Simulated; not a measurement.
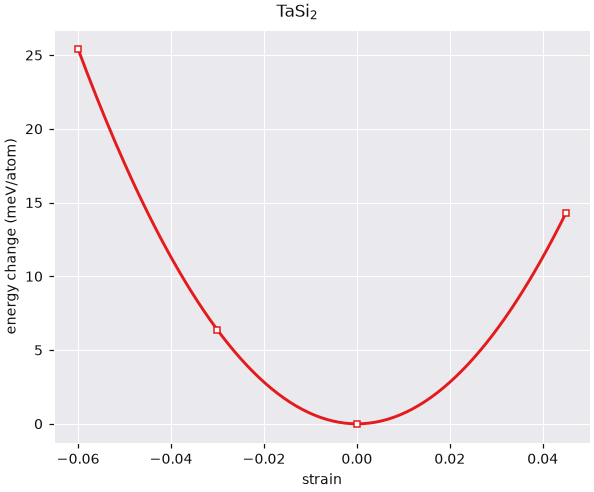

The figure shows the energy change against strain for TaSi₂, space group P6_222 (No. 180).

Structure:
```
CELL_PARAMETERS angstrom
4.76086 0.00000 0.00000
-2.38043 4.12303 0.00000
0.00000 0.00000 6.55578
ATOMIC_POSITIONS crystal
Ta 0.50000 0.00000 0.50000
Ta 0.50000 0.50000 0.83333
Ta 0.00000 0.50000 0.16667
Si 0.15927 0.31854 0.50000
Si 0.84073 0.15927 0.83333
Si 0.68146 0.84073 0.16667
Si 0.84073 0.68146 0.50000
Si 0.15927 0.84073 0.83333
Si 0.31854 0.15927 0.16667
```

How it was computed, with an electronic-structure code: homogeneous strain of a crystal along one Voigt pattern with engineering shear, fractional coordinates fixed, by plane-wave density functional theory with PAW datasets, free energies less that of the undisturbed cell, pressure positive in compression; scalar-relativistic. Level: PBEsol, no spin polarisation.

- wave cutoff: 420 eV
- k mesh: 12×12×6
- occupations: Gaussian
- smearing width: 0.15 eV
- k shift: (0, 0, 0) (mesh steps)
- start: relaxed
- strain pattern: (0, 0, 0, 0, 0, 1) (xx yy zz yz xz xy with engineering shear)

From this curve and the settings, what does the calculation give for the tensile stress summed over the strain pattern and pressure at the same points?

The tensile stress summed over the strain pattern rises from −9.5 GPa at strain −0.060 to 7.1 GPa at 0.045, and changes sign near 0.000. The pressure goes from 0.777 GPa at strain −0.060 to 0.449 GPa at 0.045, not monotonically, with a low of 0.025 GPa at 0.000.

```json
{"strain": "-0.060", "tensile stress summed over the strain pattern (GPa)": "-9.5", "pressure (GPa)": "0.777"}
{"strain": "-0.030", "tensile stress summed over the strain pattern (GPa)": "-4.7", "pressure (GPa)": "0.214"}
{"strain": "0.000", "tensile stress summed over the strain pattern (GPa)": "0.0", "pressure (GPa)": "0.025"}
{"strain": "0.045", "tensile stress summed over the strain pattern (GPa)": "7.1", "pressure (GPa)": "0.449"}
```

Timing: 4 of the runs behind this (PBEsol single point; inputs of 9 atoms) took 16 to 97 s of wall time each, on 2 threads of Arm Neoverse V2. Launch command: `dft run input.yaml --threads 2 --pin off --max-ram 5120MiB --backend cpu --events-out ev --progress --plain --runs-dir out`. The hosts were shared, so the times are rough. The program was a development build.
